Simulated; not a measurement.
# Magnetic order in a calculation of EuH₂

EuH₂, hexagonal, space group P6₃/mmc (No. 194). Collinear spins, PBEsol+U. Red arrows stand for moments up, blue ones for moments down; the arrows' direction in space is only a way to draw them. Other atoms are drawn small. Thin lines mark a cell that repeats in the calculation.

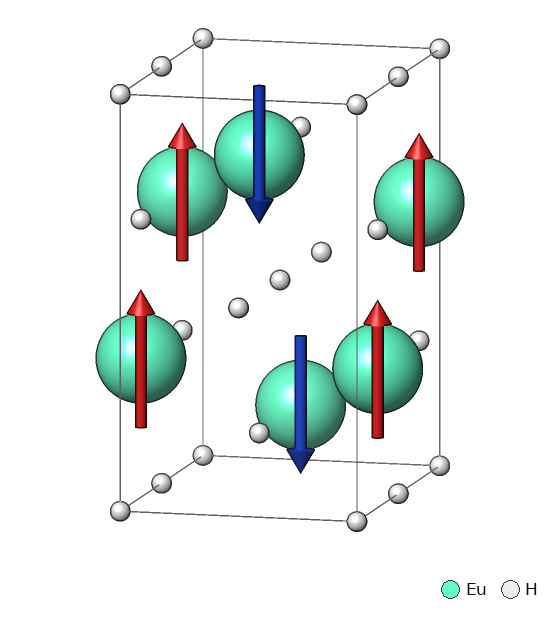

The Eu atoms carry 6.63 μB each, as the program attributes them to the atoms. Counted once each, as many moments point up as down, so the order is antiferromagnetic; the picture shows some atoms more than once. Seen from any one Eu atom, of the 6 Eu at 3.58 Å, 2 are parallel and 4 antiparallel; of the 6 Eu at 4.00 Å, 2 are parallel and 4 antiparallel; all six Eu at 5.37 Å are parallel. Whether this order is the lowest in energy takes runs of other orders to tell.

Measured cost: 2.9 min on 4 threads of Arm Neoverse V1, shared host (SCF, PBEsol+U, spin-polarised, EuH2, 12 atoms, k-mesh 12×6×8, cutoff 420 eV).
